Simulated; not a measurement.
# B24P23: the cost of one run

Method: DFT PBE, scalar-relativistic, plane waves, PAW.

## 1. Starting point

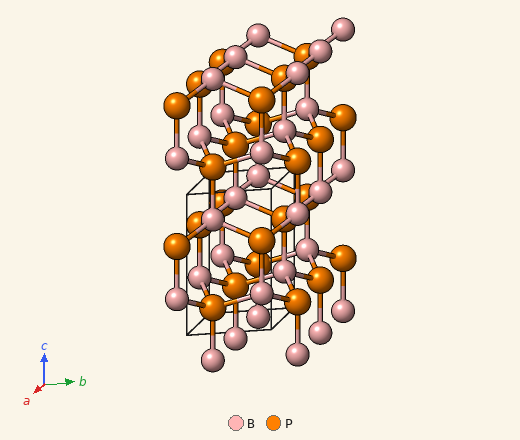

Start, viewed slightly off an axis; boron pink, phosphorus orange. 3×2×2 cells are drawn. Atoms on the faces are drawn again on the opposite ones.

Coordinates:

```cif
data_structure
_symmetry_space_group_name_H-M 'P6_3mc'
_symmetry_Int_Tables_number 186
_cell_length_a 3.1997
_cell_length_b 3.1997
_cell_length_c 5.3056
_cell_angle_alpha 90.000
_cell_angle_beta 90.000
_cell_angle_gamma 120.000
_cell_volume 47.04
loop_
_atom_site_label
_atom_site_type_symbol
_atom_site_symmetry_multiplicity
_atom_site_Wyckoff_symbol
_atom_site_fract_x
_atom_site_fract_y
_atom_site_fract_z
_atom_site_occupancy
B1 B 2 b 0.66667 0.33333 0.50038 1
P1 P 2 b 0.66667 0.33333 0.87462 1
```

It goes back to an entry of the Materials Project.

This cell was relaxed beforehand with the same method: volume 11.76 Å³/atom, gap on the mesh 1.08 eV.

The host's static dielectric tensor, from an earlier linear-response run, has a mean of 9.21.

The perfect supercell (rows 0 2 -1; 2 0 -1; -2 -2 -1 in vectors of this cell) was computed beforehand with the same settings: E(σ→0) = -21899.4267 eV for 48 atoms, gap 1.20 eV on its own mesh.

## 2. Setting up the defect

The atom at (0.875, 0.042, 0.208) of the supercell is taken out. The other atoms start on their ideal sites. Its neighbours are 3 B at 1.96 Å, 1 B at 1.99 Å.

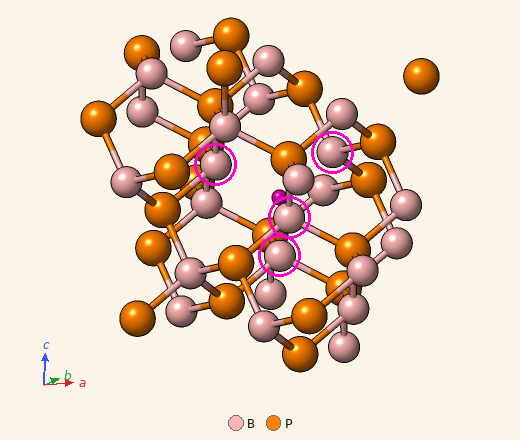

The defect cell at the start, seen slightly off an axis (boron pink, phosphorus orange). The magenta dot marks the empty site and its neighbours are ringed. Each atom of the cell is drawn once, in a box centred on the defect.

## 3. Relaxing the defect, charge 0

input.yaml

```yaml
crystal:
  lattice:
    - [-3.1997435156, 5.5421183402, -5.3056159553]
    - [6.3994870312, 1.0e-10, -5.3056159553]
    - [-3.1997435155, -5.5421183402, -5.3056159553]
  atoms:
    - { symbol: B, position: [0.9998736283, 0.166540295, 0.3332069617], spin: 0.25 }
    - { symbol: B, position: [0.666540295, 0.3332069617, 0.4998736283] }
    - { symbol: B, position: [0.3332069617, 0.9998736283, 0.166540295] }
    - { symbol: B, position: [0.166540295, 0.8332069617, 0.4998736283] }
    - { symbol: B, position: [0.8332069617, 0.4998736283, 0.166540295] }
    - { symbol: B, position: [0.4998736283, 0.666540295, 0.3332069617] }
    - { symbol: B, position: [0.166540295, 0.3332069617, 0.9998736283] }
    - { symbol: B, position: [0.8332069617, 0.9998736283, 0.666540295] }
    - { symbol: B, position: [0.4998736283, 0.166540295, 0.8332069617] }
    - { symbol: B, position: [0.9998736283, 0.666540295, 0.8332069617] }
    - { symbol: B, position: [0.666540295, 0.8332069617, 0.9998736283] }
    - { symbol: B, position: [0.3332069617, 0.4998736283, 0.666540295] }
    - { symbol: B, position: [0.3332069617, 0.166540295, 0.4998736283] }
    - { symbol: B, position: [0.9998736283, 0.3332069617, 0.666540295] }
    - { symbol: B, position: [0.666540295, 0.9998736283, 0.3332069617], spin: 0.25 }
    - { symbol: B, position: [0.4998736283, 0.8332069617, 0.666540295] }
    - { symbol: B, position: [0.166540295, 0.4998736283, 0.3332069617] }
    - { symbol: B, position: [0.8332069617, 0.666540295, 0.4998736283] }
    - { symbol: B, position: [0.4998736283, 0.3332069617, 0.166540295] }
    - { symbol: B, position: [0.166540295, 0.9998736283, 0.8332069617] }
    - { symbol: B, position: [0.8332069617, 0.166540295, 0.9998736283], spin: 0.25 }
    - { symbol: B, position: [0.3332069617, 0.666540295, 0.9998736283] }
    - { symbol: B, position: [0.9998736283, 0.8332069617, 0.166540295], spin: 0.25 }
    - { symbol: B, position: [0.666540295, 0.4998736283, 0.8332069617] }
    - { symbol: P, position: [0.5417930383, 0.208459705, 0.3751263717] }
    - { symbol: P, position: [0.208459705, 0.8751263717, 0.0417930383] }
    - { symbol: P, position: [0.0417930383, 0.708459705, 0.3751263717] }
    - { symbol: P, position: [0.708459705, 0.3751263717, 0.0417930383] }
    - { symbol: P, position: [0.3751263717, 0.5417930383, 0.208459705] }
    - { symbol: P, position: [0.0417930383, 0.208459705, 0.8751263717] }
    - { symbol: P, position: [0.708459705, 0.8751263717, 0.5417930383] }
    - { symbol: P, position: [0.3751263717, 0.0417930383, 0.708459705] }
    - { symbol: P, position: [0.8751263717, 0.5417930383, 0.708459705] }
    - { symbol: P, position: [0.5417930383, 0.708459705, 0.8751263717] }
    - { symbol: P, position: [0.208459705, 0.3751263717, 0.5417930383] }
    - { symbol: P, position: [0.208459705, 0.0417930383, 0.3751263717] }
    - { symbol: P, position: [0.8751263717, 0.208459705, 0.5417930383] }
    - { symbol: P, position: [0.5417930383, 0.8751263717, 0.208459705] }
    - { symbol: P, position: [0.3751263717, 0.708459705, 0.5417930383] }
    - { symbol: P, position: [0.0417930383, 0.3751263717, 0.208459705] }
    - { symbol: P, position: [0.708459705, 0.5417930383, 0.3751263717] }
    - { symbol: P, position: [0.3751263717, 0.208459705, 0.0417930383] }
    - { symbol: P, position: [0.0417930383, 0.8751263717, 0.708459705] }
    - { symbol: P, position: [0.708459705, 0.0417930383, 0.8751263717] }
    - { symbol: P, position: [0.208459705, 0.5417930383, 0.8751263717] }
    - { symbol: P, position: [0.8751263717, 0.708459705, 0.0417930383] }
    - { symbol: P, position: [0.5417930383, 0.3751263717, 0.708459705] }
  host:
    lattice:
      - [3.1997435156, 0.0, 0.0]
      - [-1.5998717578, 2.7710591701, 0.0]
      - [0.0, 0.0, 5.3056159553]
    atoms:
      - { symbol: B, position: [0.6666666667, 0.3333333333, 0.500379115] }
      - { symbol: B, position: [0.3333333333, 0.6666666667, 0.000379115] }
      - { symbol: P, position: [0.6666666667, 0.3333333333, 0.874620885] }
      - { symbol: P, position: [0.3333333333, 0.6666666667, 0.374620885] }
basis:
  ecutwfc: 420
  xc_grid: 2
kpoints:
  mp_grid: { grid: [1, 1, 1], shift: [0.0, 0.0, 0.0] }
hamiltonian:
  xc: pbe
scf:
  occupations: { method: gaussian, width: 0.01 }
output:
  forces: true
  stress: false
  eigenvalues: true
  populations: true
  charged_corrections:
    defect_position: [0.87512637, 0.04179304, 0.20845971]
    epsilon: [[9.0331, 0.0, 0.0], [0.0, 9.0331, 0.0], [0.0, 0.0, 9.5572]]
magnetization:
  spin_polarized: true
relax:
  adjacent_minimum: "off"
  f_tol: 0.025
  max_steps: 45
```

Launch:

```bash
$ dft run input.yaml --threads 4 --pin off --max-ram 8192MiB --backend cpu --events-out ev --progress --plain --runs-dir out
```

**Question.** How long does this run take on 4 threads of Intel Xeon Platinum 8375C at 2.90GHz (Ice Lake), shared host, and how much memory does it need?

About 37 s, with a peak of 0.86 GiB.
